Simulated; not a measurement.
# KCdF3 (Pm-3m): following an unstable mode, part 2 of 2

Aim: this structure of KCdF3 (Pm-3m) is to be tested for unstable modes, and one is followed downhill.

DFT PBEsol, scalar-relativistic, plane waves, PAW; PAW set soft_1.

So far, highest frequency on the path or at a solved wavevector (cm⁻¹): step 2 (phonons on a q mesh) 509. Also lowest frequency on the path (cm⁻¹): step 2 -97.6.

**4. The mode frozen in, largest atomic shift 0.45 Å**

The atoms are moved along the unstable eigenvector, the largest shift by 0.45 Å, with the cell fixed.

Contents of input.yaml:

```yaml
crystal:
  lattice:
    - [4.3853585298, 4.3853585298, 0.0]
    - [4.3853585298, 0.0, 4.3853585298]
    - [4.3853585298, 0.0, -4.3853585298]
  atoms:
    - { symbol: K, position: [0.0, 0.0, 0.0] }
    - { symbol: K, position: [0.0, 0.5, 0.5] }
    - { symbol: Cd, position: [0.5, 0.25, 0.75] }
    - { symbol: Cd, position: [0.5, 0.75, 0.25] }
    - { symbol: F, position: [0.4274408126, 0.5725591874, 0.0] }
    - { symbol: F, position: [0.5725591874, -0.0725591874, 0.5] }
    - { symbol: F, position: [0.0, 0.4274408126, 0.0] }
    - { symbol: F, position: [0.0, 0.0725591874, 0.5] }
    - { symbol: F, position: [0.5725591874, 0.0, 1.0] }
    - { symbol: F, position: [0.4274408126, 0.5, 0.5] }
kpoints:
  mp_grid: { grid: [6, 6, 6] }
hamiltonian:
  xc: pbesol
  pseudopotentials: { kind: paw, paw: { folder: soft_1 }, xc_functional: pbe }
scf:
  occupations: { method: gaussian, width: 0.02 }
output:
  forces: true
  stress: true
  eigenvalues: true
```

Launch:

```bash
> dft run input.yaml --threads 4 --pin off --max-ram 10240MiB --backend cpu --events-out ev --progress --plain --runs-dir out
```

Numbers of over 12 decimals in the logs are rounded to 6 here.

Log:

```text
[...]
Crystal: 10 atoms, lattice volume = 168.673 Å³
Basis set: ecut = 420 eV, 3287 PW (Γ), exchange–correlation on 90×90×90 points (8 copies of the dense FFT grid, shifted against one another)
Bands: 60, of which v1, the nominal top of the filled ones, is band 50 counted from 1 (49 counted from 0)
Symmetry: 12 space group operations
[...]
k-points: 32 of 216
[...]
k-point 0: bands = [... 46 lower, 2.3528, 2.3528, 3.4572, 3.4572, 6.6199, 11.3254, 11.6736, 11.6736, ... 4 higher]
  k-point 1: bands = [... 46 lower, 2.3235, 2.3235, 3.3125, 3.3125, 6.9506, 10.7620, 11.8359, 11.8359, ... 4 higher]
  k-point 2: bands = [... 46 lower, 2.3019, 2.3019, 2.9450, 2.9450, 7.7816, 9.8833, 12.2489, 12.2489, ... 4 higher]
  k-point 31: bands = [... 46 lower, 2.3042, 2.3042, 2.9058, 2.9058, 9.2471, 9.2471, 11.5148, 11.5148, ... 4 higher]
[key lines of the parts left out:]
SCF converged after 9 iterations
Free energy (F): -24210.413978 eV
Fermi energy:    5.038572 eV
P = ⅓ Tr σ = -1.9051 GPa (-19.051 kbar)
```

Run time: 5.5 s. Hardware: 4 threads of Arm Neoverse V1, shared host; peak memory 0.66 GiB.

Numbers from this step:

* pressure: -1.905 GPa
* gap on the k-mesh: 3.163 eV
* energy from the undistorted cell: -18.05 meV/atom

The energy, extrapolated to zero smearing, is -18.05 meV/atom against the undistorted cell.

The run ends at a pressure of -1.91 GPa, with forces up to 0.031 eV/Å.

**5. Energy along the mode, all amplitudes (two of the runs are shown above)**

An imaginary frequency means negative curvature, so the energy should fall and then rise again as anharmonic terms take over.

Numbers from this step:

```yaml
depth_at_the_lowest_point_sampled: 18.05 meV/atom
largest_atomic_shift_at_that_point: 0.45 Å
```

Energy from the parent against largest atomic shift:

| largest atomic shift (Å) | energy from the parent (meV/atom) |
| --- | --- |
| 0.000 | 0 |
| 0.040 | -0.318 |
| 0.080 | -1.26 |
| 0.140 | -3.70 |
| 0.220 | -8.38 |
| 0.320 | -14.7 |
| 0.450 | -18.0 |
| 0.600 | -1.43 |

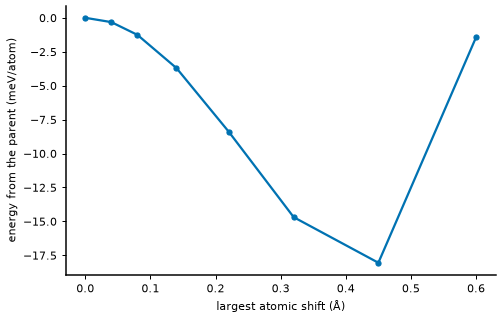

Energy from the parent, plotted against largest atomic shift.

Displacement at unit largest shift by atom:

| atom | x (Å) | y (Å) | z (Å) | size |
| --- | --- | --- | --- | --- |
| K1 | 0.000 | 0.000 | 0.000 | 0.000 |
| K2 | 0.000 | 0.000 | 0.000 | 0.000 |
| Cd3 | 0.000 | 0.000 | 0.000 | 0.000 |
| Cd4 | 0.000 | 0.000 | 0.000 | 0.000 |
| F5 | 0.000 | -0.707 | 0.707 | 1.000 |
| F6 | 0.000 | 0.707 | -0.707 | 1.000 |
| F7 | -0.707 | 0.000 | -0.707 | 1.000 |
| F8 | 0.707 | 0.000 | 0.707 | 1.000 |
| F9 | 0.707 | 0.707 | 0.000 | 1.000 |
| F10 | -0.707 | -0.707 | 0.000 | 1.000 |

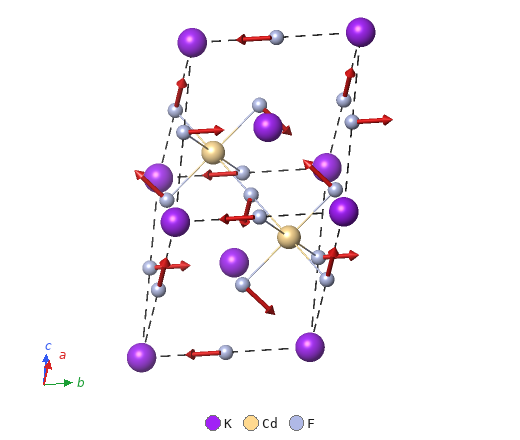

Displacement at unit largest shift as arrows, the longest 1.000 Å. Some periodic images of atoms are drawn too.

The lowest of the steps tried is at 0.45 Å, 18.0 meV/atom below the parent; the bottom of the well need not coincide with a step.

**6. Relaxation from the frozen mode**

Starting from the lowest point found, all atoms and the cell are let go, so that strain and other modes of the same symmetry can join in.

input.yaml, as its differences from that of step 4:

```diff
@@ -22,3 +22,3 @@
 scf:
-  occupations: { method: gaussian, width: 0.02 }
+  occupations: { method: fixed }
 output:
@@ -27 +27,6 @@
   eigenvalues: true
+relax:
+  adjacent_minimum: "off"
+  f_tol: 0.002
+  max_steps: 120
+  cell: { stress_tol: 0.03 }
```

Log:

```text
[...]
Crystal: 10 atoms, lattice volume = 168.673 Å³
Basis set: ecut = 420 eV, 3287 PW (Γ), exchange–correlation on 90×90×90 points (8 copies of the dense FFT grid, shifted against one another)
Bands: 60, of which v1, the nominal top of the filled ones, is band 50 counted from 1 (49 counted from 0)
Symmetry: 12 space group operations
[...]
k-points: 32 of 216
[...]
SCF iter   1: F=—  HF=-24229.125487 eV  |F-HF|=—  |Δ(HF+E_count)|=         —  Δρ=2.11e-1  dr2=6.31e1  ethr=3.10e-3  ⟨swp⟩=4.8  Hψ=6185  notcnv=0  defer=246
[...]
SCF iter   9: F=-24210.413978 eV  HF=-24210.413978 eV  |F-HF|=1.26e-8  |Δ(HF+E_count)|=   7.87e-7  Δρ=2.30e-6  dr2=1.02e-8  ethr=1.00e-10  ⟨swp⟩=13.4  Hψ=10403  notcnv=0
SCF 1 converged in 9 iterations: F = -24210.413978 eV  dr2 = 1.02e-8
[...]
relax step   1: F+E_penalty+E_count = -24210.41397817 eV  Δ(F+E_penalty+E_count) = +0.000e0 eV  max|allowed force component| = 2.157e-2 eV/Å  Δτ_max = 0.0000 Å  P = -1.905 GPa  Ω = 168.673 Å³  (9 SCF iters, dr2 threshold 1.00e-7 eV, accepted)
Crystal: 10 atoms, lattice volume = 163.112 Å³
Basis set: ecut = 420 eV, 3185 PW (Γ), exchange–correlation on 90×90×90 points (8 copies of the dense FFT grid, shifted against one another)
[...]
iter 1 solved again at ethr=3.32e-5 eV; its pass at ethr=3.10e-3 eV (dr2=3.32e-2 eV) is discarded
[...]
SCF iter   6: F=-24210.460257 eV  HF=-24210.460256 eV  |F-HF|=4.57e-7  |Δ(HF+E_count)|=   6.26e-6  Δρ=1.36e-5  dr2=2.46e-7  ethr=1.00e-9  ⟨swp⟩=10.8  Hψ=9518  notcnv=0
SCF 2 converged in 6 iterations: F = -24210.460257 eV  dr2 = 2.46e-7
[...]
relax step   2: F+E_penalty+E_count = -24210.46025655 eV  Δ(F+E_penalty+E_count) = -4.628e-2 eV  max|allowed force component| = 7.688e-4 eV/Å  Δτ_max = 0.0083 Å  P = +0.044 GPa  Ω = 163.112 Å³  energy of the carried Pulay correction = +9.764e-3 eV  (6 SCF iters, dr2 threshold 1.00e-6 eV, accepted)
Crystal: 10 atoms, lattice volume = 163.072 Å³
Basis set: ecut = 420 eV, 3197 PW (Γ), exchange–correlation on 90×90×90 points (8 copies of the dense FFT grid, shifted against one another)
[...]
SCF iter   5: F=-24210.460752 eV  HF=-24210.460752 eV  |F-HF|=1.88e-8  |Δ(HF+E_count)|=   3.26e-7  Δρ=3.06e-6  dr2=1.50e-8  ethr=3.50e-11  ⟨swp⟩=8.8  Hψ=9485  notcnv=0
SCF 3 converged in 5 iterations: F = -24210.460752 eV  dr2 = 1.50e-8
relax step   3: F+E_penalty+E_count = -24210.46075188 eV  Δ(F+E_penalty+E_count) = -4.953e-4 eV  max|allowed force component| = 1.208e-3 eV/Å  Δτ_max = 0.0014 Å  P = +0.013 GPa  Ω = 163.072 Å³  energy of the carried Pulay correction = +9.835e-3 eV  (5 SCF iters, dr2 threshold 3.50e-8 eV, accepted)
[...]
relax step   4: F+E_penalty+E_count = -24210.45320251 eV  Δ(F+E_penalty+E_count) = +7.549e-3 eV  max|allowed force component| = 1.184e-3 eV/Å  Δτ_max = 0.0000 Å  P = -0.091 GPa  Ω = 163.072 Å³  stress off target by 1.56e-1 GPa  SCF on the basis re-selected at this cell (its energy is not comparable with the rows above)  (6 SCF iters)
[...]
relax step   5: F+E_penalty+E_count = -24210.45405202 eV  Δ(F+E_penalty+E_count) = -8.495e-4 eV  max|allowed force component| = 1.051e-3 eV/Å  Δτ_max = 0.0028 Å  P = +0.006 GPa  Ω = 162.723 Å³  energy of the carried Pulay correction = +6.294e-4 eV  (5 SCF iters, dr2 threshold 6.10e-8 eV, accepted)
[...]
SCF iter   6: F=-24210.453434 eV  HF=-24210.453434 eV  |F-HF|=3.64e-12  |Δ(HF+E_count)|=  1.71e-10  Δρ=4.25e-8  dr2=1.71e-12  ethr=1.00e-12  ⟨swp⟩=12.7  Hψ=9804  notcnv=0
SCF 6 converged in 6 iterations: F = -24210.453434 eV  dr2 = 1.71e-12
relax step   6: F+E_penalty+E_count = -24210.45343384 eV  Δ(F+E_penalty+E_count) = +6.182e-4 eV  max|allowed force component| = 1.045e-3 eV/Å  Δτ_max = 0.0000 Å  P = +0.001 GPa  Ω = 162.723 Å³  stress off target by 2.44e-3 GPa  SCF on the basis re-selected at this cell (its energy is not comparable with the rows above)  (6 SCF iters)
[...]
SCF converged after 6 iterations
Free energy (F): -24210.453434 eV
[...]
Internal energy: -24210.453434 eV  (E = F + TS)
E sigma→0 (E₀):  -24210.453434 eV
Fermi energy:    3.940247 eV
[...]
--- Forces (eV/Å), atoms counted from 1 ---
  atom   1  K      0.00000000    -0.00000000     0.00000000
  atom   2  K      0.00000000     0.00000000     0.00000000
  atom   3  Cd    -0.00000000    -0.00000000     0.00000000
  atom   4  Cd     0.00000000    -0.00000000    -0.00000000
  atom   5  F      0.00000000    -0.00104490     0.00104490
  atom   6  F      0.00000000     0.00104490    -0.00104490
  atom   7  F     -0.00104490    -0.00000000    -0.00104490
  atom   8  F      0.00104490    -0.00000000     0.00104490
  atom   9  F      0.00104490     0.00104490    -0.00000000
  atom  10  F     -0.00104490    -0.00104490     0.00000000
  max |Σ_I F_I| component: 4.34e-19 eV/Å
--- Stress (GPa, compression-positive) ---
        0.001277       0.001165       0.001165
        0.001165       0.001277      -0.001165
        0.001165      -0.001165       0.001277
  P = ⅓ Tr σ = 0.0013 GPa (0.013 kbar)
--- Band table (eV; the first three rows and the last of 32) ---
  k-point 0: bands = [... 46 lower, 2.6765, 2.6765, 3.9402, 3.9402, 7.1408, 11.6801, 12.1907, 12.1907, ... 6 higher]
  k-point 1: bands = [... 46 lower, 2.6504, 2.6504, 3.7873, 3.7873, 7.4872, 11.2583, 12.3519, 12.3519, ... 6 higher]
  k-point 2: bands = [... 46 lower, 2.6611, 2.6611, 3.3953, 3.3953, 8.3520, 10.4613, 12.7573, 12.7573, ... 6 higher]
  k-point 31: bands = [... 46 lower, 2.6724, 2.6724, 3.3588, 3.3588, 9.8264, 9.8264, 12.0621, 12.0621, ... 6 higher]
--- Relaxed structure (4 steps of the walk, 4 accepted, 2 SCFs on fresh bases) ---
  F+E_penalty+E_count = -24210.45343384 eV   max|allowed force component| = 1.045e-3 eV/Å   (the final SCF, on the basis selected at the relaxed cell)
  cell:  # Å, volume = 162.7228 Å³
    - [4.369164, 4.369164, 0.0]
    - [4.369164, 0.0, 4.369164]
    - [4.297776, 0.071388, -4.297776]
  atoms:
    - { symbol: K, position: [0, 0, 0] }
    - { symbol: K, position: [0, 0.500000, 0.500000] }
    - { symbol: Cd, position: [0.5, 0.250000, 0.750000] }
    - { symbol: Cd, position: [0.500000, 0.750000, 0.25] }
    - { symbol: F, position: [0.425414, 0.574586, 0.0] }
    - { symbol: F, position: [0.574586, -0.074586, 0.500000] }
    - { symbol: F, position: [0.0, 0.425414, 0.0] }
    - { symbol: F, position: [1.734723475976807e-18, 0.074586, 0.5] }
    - { symbol: F, position: [0.574586, -1.1102230246251565e-16, 1.000000] }
    - { symbol: F, position: [0.425414, 0.5, 0.500000] }
```

The job ended after 30 s (4 threads; peak memory 0.69 GiB; 1.9 min of CPU time).

The steps of the relaxation:

| step | energy less that of the first step (eV) | largest force component (eV/Å) | pressure (GPa) | volume (Å³) |
| --- | --- | --- | --- | --- |
| 1 | 0.0000 | 0.0216 | -1.91 | 168.67 |
| 2 | -0.0463 | 0.0008 | 0.04 | 163.11 |
| 3 | -0.0468 | 0.0012 | 0.01 | 163.07 |
| 4* | -0.0392 | 0.0012 | -0.09 | 163.07 |
| 5 | -0.0401 | 0.0011 | 0.01 | 162.72 |
| 6* | -0.0395 | 0.0010 | 0.00 | 162.72 |

Relaxation steps marked * repeat the geometry before them on a plane-wave basis chosen anew for their cell, so energy and pressure can jump there.

Forces are held to the 12 operations that the run works with; a distortion that breaks them can't arise in this run.

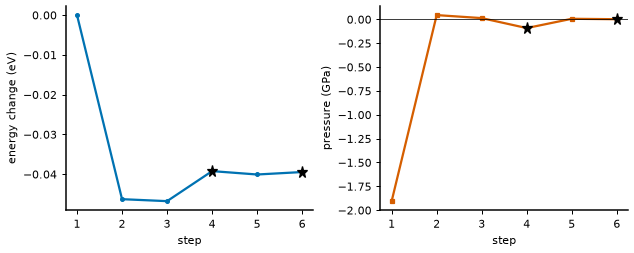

Energy and pressure along the relaxation. Stars mark steps on a basis chosen anew.

| conventional cell, symmetrised | before | after | change |
| --- | --- | --- | --- |
| a (Å) | 6.202 | 6.179 | -0.4 % |
| b (Å) | 6.202 | 6.179 | -0.4 % |
| c (Å) | 15.191 | 14.764 | -2.8 % |
| volume (Å³/atom) | 16.87 | 16.27 | -3.5 % |

The atoms that moved most (Å, as changes of fractional coordinates times the final cell):

| atom | dx | dy | dz | length |
| --- | --- | --- | --- | --- |
| F9 | 0.009 | 0.009 | 0.000 | 0.013 |
| F8 | 0.009 | 0.000 | 0.009 | 0.013 |
| F7 | -0.009 | 0.000 | -0.009 | 0.013 |
| F10 | -0.009 | -0.009 | 0.000 | 0.013 |
| F6 | 0.000 | 0.009 | -0.009 | 0.013 |
| F5 | 0.000 | -0.009 | 0.009 | 0.013 |

The relaxed structure:

```cif
data_structure
_symmetry_space_group_name_H-M 'P 1'
_symmetry_Int_Tables_number 1
_cell_length_a 6.1789
_cell_length_b 6.1789
_cell_length_c 6.0784
_cell_angle_alpha 90.000
_cell_angle_beta 59.451
_cell_angle_gamma 60.000
_cell_volume 162.72
loop_
_atom_site_label
_atom_site_type_symbol
_atom_site_fract_x
_atom_site_fract_y
_atom_site_fract_z
_atom_site_occupancy
K1 K 0.00000 0.00000 0.00000 1
K2 K 0.00000 0.50000 0.50000 1
Cd3 Cd 0.50000 0.25000 0.75000 1
Cd4 Cd 0.50000 0.75000 0.25000 1
F5 F 0.42541 0.57459 0.00000 1
F6 F 0.57459 0.92541 0.50000 1
F7 F 0.00000 0.42541 0.00000 1
F8 F 0.00000 0.07459 0.50000 1
F9 F 0.57459 0.00000 0.00000 1
F10 F 0.42541 0.50000 0.50000 1
```

Numbers from this step:

| Property | Result |
| --- | --- |
| pressure | 0.001277 GPa |
| gap on the k-mesh | 3.201 eV |
| volume per atom | 16.27 Å³ |

The distorted start has space group R-3c; the relaxation ends in R-3c.

**7. The new phase in its own primitive cell**

The relaxed structure is symmetrised, reduced to its primitive cell and relaxed tightly, as its phonons need.

input.yaml, the sections that differ from step 6:

```yaml
crystal:
  lattice:
    - [3.0894654776, 1.7837037251, 4.9214289617]
    - [-3.0894654776, 1.7837037251, 4.9214289617]
    - [0.0, -3.5674074503, 4.9214289617]
  atoms:
    - { symbol: K, position: [0.75, 0.75, 0.75] }
    - { symbol: K, position: [0.25, 0.25, 0.25] }
    - { symbol: Cd, position: [0.5, 0.5, 0.5] }
    - { symbol: Cd, position: [0.0, 0.0, 0.0] }
    - { symbol: F, position: [0.75, 0.1754144368, 0.3245855632] }
    - { symbol: F, position: [0.25, 0.8245855632, 0.6754144368] }
    - { symbol: F, position: [0.1754144368, 0.3245855632, 0.75] }
    - { symbol: F, position: [0.8245855632, 0.6754144368, 0.25] }
    - { symbol: F, position: [0.3245855632, 0.75, 0.1754144368] }
    - { symbol: F, position: [0.6754144368, 0.25, 0.8245855632] }
relax:
  adjacent_minimum: "off"
  f_tol: 0.001
  max_steps: 60
  cell: { stress_tol: 0.01 }
# kpoints, hamiltonian, scf, output: as in step 6
```

Log:

```text
[...]
Crystal: 10 atoms, lattice volume = 162.723 Å³
Basis set: ecut = 420 eV, 3197 PW (Γ), exchange–correlation on 90×90×90 points (8 copies of the dense FFT grid, shifted against one another)
Bands: 60, of which v1, the nominal top of the filled ones, is band 50 counted from 1 (49 counted from 0)
Symmetry: 12 space group operations
[...]
k-points: 32 of 216
[...]
- { symbol: K, position: [0.25, 0.25, 0.250000] }
    - { symbol: Cd, position: [0.5, 0.5, 0.500000] }
    - { symbol: Cd, position: [0, 0, 0] }
    - { symbol: F, position: [0.75, 0.175332, 0.324668] }
    - { symbol: F, position: [0.250000, 0.824668, 0.675332] }
    - { symbol: F, position: [0.175332, 0.324668, 0.75] }
    - { symbol: F, position: [0.824668, 0.675332, 0.250000] }
    - { symbol: F, position: [0.324668, 0.750000, 0.175332] }
    - { symbol: F, position: [0.675332, 0.250000, 0.824668] }
[key lines of the parts left out:]
SCF converged after 4 iterations
Free energy (F): -24210.453428 eV
Fermi energy:    3.940223 eV
P = ⅓ Tr σ = 0.0009 GPa (0.009 kbar)
```

The job ended after 14 s (4 threads; peak memory 0.68 GiB; 55 s of CPU time).

Little changed from the start: no atom moved by 0.005 Å and no cell edge by 0.1 %.

Numbers from this step:

| Property | Result |
| --- | --- |
| pressure | 9.09e-4 GPa |
| direct gap on mesh | 3.201 eV |

The largest force component left is 0.83 meV/Å and the pressure is 0.001 GPa, within the tolerances set. The cell now holds 16.27 Å³/atom.

**8. Outcome**

* unstable mode of the parent: q = (-0.5, -0.5, -0.5), 98i cm⁻¹
* depth at the lowest point sampled: 18.0 meV/atom
* largest atomic shift at that point: 0.45 Å
* space group reached (within 0.01 Å): R-3c
* energy gained over the parent (first relaxation, on the mesh of the frozen mode): 22.0 meV/atom
* volume per atom, phase reached: 16.3 Å³
* gap on the k-mesh, phase reached: 3.20 eV

What this shows: Along this mode the structure falls into R-3c, 22.0 meV/atom below the parent. At the parent's cell the well is 18.05 meV/atom deep on the steps tried, with its lowest point at a shift of 0.45 Å. Relaxing atoms and cell changes the gain by +3.95 meV/atom against the lowest step (energies at zero smearing). The modes of the phase reached were not computed on this path. Of the 4 patterns followed to their end from this parent, this one ends 2.11 meV/atom above the lowest, Imma. Another end point lies within 1 meV/atom; how such a difference moves with mesh and cutoff was not tested. Each path keeps the symmetry of its pattern, so a lower phase may lie along a pattern not tried. The PAW files were made for PBE and serve the other functionals too.

[Logs are printed without paths, hosts, clocks, repeated set-up lines and the standing remarks that a program may print on its own settings, such as how far it seeks lower states.]

[Hosts, paths, dates, database ids (printed as entryN), source tags and the programs' standing remarks are cut or masked in the printed files.]
